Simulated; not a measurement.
Single-point calculation, with input and output: C

- system: C (slab, 8 atoms in the cell)
- method: DFT PBE+D3(BJ), scalar-relativistic, plane waves, PAW, no spin polarisation

The structure derives from an entry of the Crystallography Open Database.

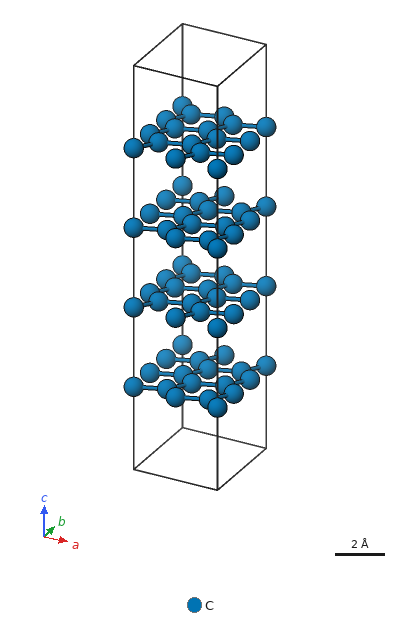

The input geometry (ball-and-stick view of the 2 × 3 repeat of the cell, with the vacuum cut short, seen slightly off an axis).

**Input file**
```yaml
crystal:
  lattice:
    - [2.4649634494, 0.0, 0.0]
    - [-1.2324817247, 2.1347209666, 0.0]
    - [0.0, 0.0, 46.2216184728]
  atoms:
    - { symbol: C, position: [0.0, 0.0, 0.3906268403] }
    - { symbol: C, position: [0.6666666667, 0.3333333333, 0.3906268369] }
    - { symbol: C, position: [0.0, 0.0, 0.4635422812] }
    - { symbol: C, position: [0.3333333333, 0.6666666667, 0.4635422778] }
    - { symbol: C, position: [0.0, 0.0, 0.5364577222] }
    - { symbol: C, position: [0.6666666667, 0.3333333333, 0.5364577188] }
    - { symbol: C, position: [0.0, 0.0, 0.6093731631] }
    - { symbol: C, position: [0.3333333333, 0.6666666667, 0.6093731597] }
  periodic: [true, true, false]
basis:
  ecutwfc: 420
kpoints:
  mp_grid: { grid: [9, 9, 1] }
hamiltonian:
  xc: pbe
  dispersion: d3bj
scf:
  occupations: { method: gaussian, width: 0.1 }
output:
  forces: true
  stress: true
  eigenvalues: true
```

Launched with:
```bash
dft run input.yaml --threads 2 --pin off --max-ram 5120MiB --backend cpu --events-out ev --progress --plain --runs-dir out
```

**Log**
```
Engine: dft, aarch64-unknown-linux-gnu
Pseudopotentials: kind: paw
Pseudopotential: C, paw, valence charge 4, recommended cutoff 420 eV (normal), C.paw
Functional definition: PBE
  parameter kappa = 0.804
  parameter beta = 0.06672455060314922
  exchange = pbe_x(kappa = kappa, mu = beta*pi^2/3)
  correlation = pbe_c(beta = beta)
Crystal: 8 atoms, lattice volume = 243.219 Å³
Basis set: ecut = 420 eV, 4577 PW (Γ), exchange–correlation on 36×36×640 points (8 copies of the dense FFT grid, shifted against one another)
Bands: 24, of which v1, the nominal top of the filled ones, is band 16 counted from 1 (15 counted from 0)
Symmetry: 12 space group operations
Space group: P-3m1 (ITA 164), of the structure as read, at distance tolerance 6.2e-5 Å
k-points: 12 of 81
Non-local potential: C, projectors of the file, l = 0: 2, l = 1: 2, l = 2: 1
PAW form: soft (Blöchl's): semilocal exchange-correlation on the pseudo side does not see the compensation charge
PAW one-centre angular grid: C, 110 points (default); XC on 64 Gauss nodes
Initial density: superposition of atomic densities (neutral atoms: chi_scale 0, normalization atom), corrected by the library's trained network
Initial wavefunctions: pseudopotential atomic-orbital guess
Functional: x = pbe(κ = 0.804, μ = 0.2195149727645171), c = pbe(β = 0.06672455060314922)
SCF iter   1: F=—  HF=-2008.521952 eV  |F-HF|=—  |Δ(HF+E_count)|=         —  Δρ=1.72e-3  dr2=1.01e-2  ethr=1.77e-3  ⟨swp⟩=17.3  Hψ=2775  notcnv=0
preconditioner: auto → LDOS  [metal: Δε(μ)=0.036 eV  Ē_g=15.144 eV  σ=0.100 eV  W_gap=0.20  n_scr=28 (ndim 8)  ℏωp=13.5 eV  f_vac=0.698  D(μ)=1.09/eV (n_scr^D=12)  β→1.0]
SCF iter   2: F=—  HF=-2008.521769 eV  |F-HF|=—  |Δ(HF+E_count)|=   1.83e-4  Δρ=4.75e-4  dr2=8.94e-4  ethr=3.17e-5  ⟨swp⟩=3.9  Hψ=811  notcnv=0  defer=24
SCF iter   3: F=—  HF=-2008.521885 eV  |F-HF|=—  |Δ(HF+E_count)|=   1.16e-4  Δρ=1.83e-4  dr2=1.76e-4  ethr=2.79e-6  ⟨swp⟩=2.9  Hψ=540  notcnv=0  defer=24
SCF iter   4: F=—  HF=-2008.521898 eV  |F-HF|=—  |Δ(HF+E_count)|=   1.20e-5  Δρ=5.28e-5  dr2=7.20e-6  ethr=5.48e-7  ⟨swp⟩=3.2  Hψ=567  notcnv=0  defer=24
SCF iter   5: F=—  HF=-2008.521915 eV  |F-HF|=—  |Δ(HF+E_count)|=   1.72e-5  Δρ=2.55e-5  dr2=2.01e-6  ethr=2.25e-8  ⟨swp⟩=2.6  Hψ=480  notcnv=0  defer=23
iter 6 met the thresholds in force, and the SCF goes on: an eigenvalue changes by 11.43 meV, over its tolerance of 10.00 meV (output.eigenvalues, Limitations)
SCF iter   6: F=-2008.521916 eV  HF=-2008.521916 eV  |F-HF|=5.38e-7  |Δ(HF+E_count)|=   1.27e-6  Δρ=5.38e-6  dr2=4.92e-8  ethr=3.13e-10  ⟨swp⟩=25.3  Hψ=2689  notcnv=0
iter 7 met the thresholds in force, and the SCF goes on: an eigenvalue changes by 13.95 meV, over its tolerance of 10.00 meV (output.eigenvalues, Limitations)
SCF iter   7: F=-2008.521917 eV  HF=-2008.521916 eV  |F-HF|=7.91e-8  |Δ(HF+E_count)|=   4.63e-7  Δρ=2.44e-6  dr2=2.22e-8  ethr=1.54e-10  ⟨swp⟩=8.9  Hψ=1512  notcnv=0
Mixer restart at iter 7: flushing history
SCF iter   8: F=-2008.521914 eV  HF=-2008.521917 eV  |F-HF|=2.63e-6  |Δ(HF+E_count)|=   2.56e-7  Δρ=9.14e-6  dr2=2.68e-6  ethr=6.92e-11  ⟨swp⟩=2.6  Hψ=490  notcnv=0  κ⁻¹=1.0e0(r=1)
SCF iter   9: F=-2008.521916 eV  HF=-2008.521917 eV  |F-HF|=6.84e-8  |Δ(HF+E_count)|=   1.52e-7  Δρ=4.33e-6  dr2=7.88e-8  ethr=6.92e-11  ⟨swp⟩=9.2  Hψ=1517  notcnv=0
SCF 1 converged in 9 iterations: F = -2008.521916 eV  dr2 = 7.88e-8
  greatest PAW one-centre occupation: 0.673 electrons in one spin orbital (limit 2), on the C atom at site 4 (counted from 0), in its partial waves of l = 0
```

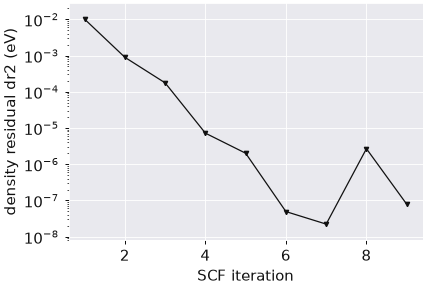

Convergence of the self-consistent field: density residual dr2 against the SCF iteration. The residual comes down, with one marked jump up, by a factor of about 100, at step 8.

```
SCF converged after 9 iterations
an eigenvalue changed by more than its tolerance at an iteration that met the thresholds in force, so the SCF went on 2 times, its first undamped step at iteration 7: the last check found none over its tolerance
Free energy (F): -2008.521916 eV
Harris-Foulkes:  -2008.521917 eV  (|F-HF|=6.84e-8)
Internal energy: -2008.516334 eV  (E = F + TS)
E sigma→0 (E₀):  -2008.519125 eV
Entropy (-TS):   -0.005582 eV (-0.698 meV/atom)
Fermi energy:    -4.276244 eV
--- Per-component energies (eV) ---
  E_band       = -428.976263
  E_kinetic    = 727.394523
  E_local      = -127679.241123  (includes V_loc(G=0)·N_el)
  E_nonlocal   = 218.434492
  E_hartree    = 63417.208224
  E_xc         = -384.048351
  E_vxc        = -475.503664  (∫ρ·V_xc dr)
  E_paw        = -794.759902  (= ΣΔE_a)
  E_vpaw       = -54.437646  (= ΣTr[D̂ρ^β])
  E_aug_tail   = 0.000061  (compensation charges beyond the density's cutoff)
  E_ewald      = 62487.591791
  E_disp       = -1.096048  (pairwise vdW)
  E_smearing   = -0.005582  (= −TS)
  E_closure    = -0.000000  (closes the sum)
  Σ components = -2008.521916   (vs F -2008.521916, Δ=0.00e0)
--- Forces (eV/Å), atoms counted from 1 ---
  atom   1  C      0.00000000     0.00000000     0.02085059
  atom   2  C      0.00000000    -0.00000000    -0.01364310
  atom   3  C      0.00000000    -0.00000000    -0.01193353
  atom   4  C     -0.00000000     0.00000000     0.00448314
  atom   5  C      0.00000000     0.00000000     0.01193353
  atom   6  C     -0.00000000    -0.00000000    -0.00448314
  atom   7  C      0.00000000    -0.00000000    -0.02085059
  atom   8  C      0.00000000     0.00000000     0.01364310
  max |Σ_I F_I| component: 4.44e-16 eV/Å
--- 2D stress c σ (N/m, compression-positive) ---
        0.341010       0.000000       0.000000
        0.000000       0.341010       0.000000
        0.000000       0.000000       0.000000
  P = ½ c Tr σ = 0.3410 N/m
--- Band table (eV; the first three rows and the last of 12) ---
  k-point 0: bands = ["-23.8995", "-23.8349", "-23.7449", "-23.6646", "-12.6166", "-12.1865", "-11.6015", "-11.0713", "-7.3048", "-7.3048", "-7.3043", "-7.3043", "-7.2884", "-7.2884", "-7.2804", "-7.2804", "-0.7380 (-0.7383°)", "-0.6595 (-0.6600°)", "0.3151", "0.3956", "0.8120", "1.4514", "1.7325", "2.5250"]
  k-point 1: bands = ["-23.6060", "-23.5427", "-23.4543", "-23.3753", "-12.2608", "-11.8353", "-11.2570", "-10.7337", "-8.4278", "-8.4241", "-8.4061", "-8.3895", "-7.8810", "-7.8792", "-7.8626", "-7.8490", "-0.3460 (-0.3463°)", "-0.2646 (-0.2650°)", "0.7110", "0.7996", "1.1841", "1.8444", "2.1262", "2.8841"]
  k-point 2: bands = ["-22.7313", "-22.6717", "-22.5880", "-22.5130", "-11.2087", "-10.9947", "-10.9812", "-10.9527", "-10.9245", "-10.7975", "-10.2424", "-9.7426", "-9.0418", "-9.0376", "-9.0191", "-9.0016", "0.8262 (0.8260°)", "0.9153 (0.9149°)", "1.8873", "2.0100", "2.2931", "2.9991", "3.2781", "3.5114"]
  k-point 11: bands = ["-16.9325", "-16.8939", "-16.8667", "-16.8667", "-16.8506", "-16.8506", "-16.8366", "-16.7840", "-14.8353", "-14.8353", "-14.8189", "-14.8189", "-4.7807", "-4.4747", "-4.2845", "-4.2845", "-4.2681", "-4.2681", "-4.0708", "-3.7200", "6.0833", "6.0833", "6.5434", "6.5434"]
  ° read free of the cell's end (the report's vacuum.weakly_bound_levels)
```

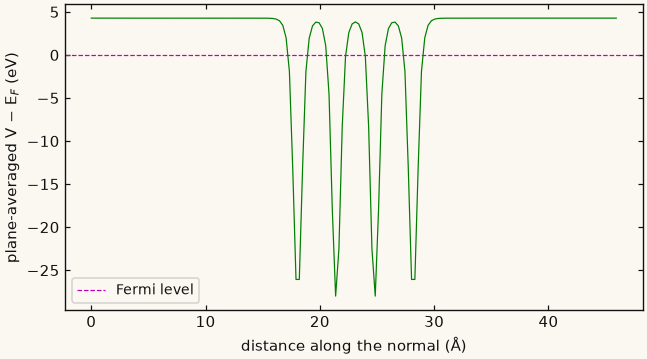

Plane average of the electrostatic potential energy of an electron across the cell, from the Fermi level. The vacuum level lies 4.28 eV above the Fermi level.

**Results in brief**

| quantity | value |
| --- | --- |
| outcome | converged |
| electrons treated | 32 |
| free energy | −2008.5219 eV |
| work function, top face | 4.28 eV |
| work function, bottom face | 4.28 eV |
| Fermi energy | −4.276 eV |
| gap on the k-point mesh | 0.02 eV |
| work function (upper face) | 4.28 eV |
| largest force (length of the vector) | 0.021 eV/Å |
| hardware | 2 threads of Arm Neoverse V2, 24 GiB of memory available, shared host |
| wall time | 4.4 s (CPU time 8.5 s) |
| peak memory | 0.45 GiB |
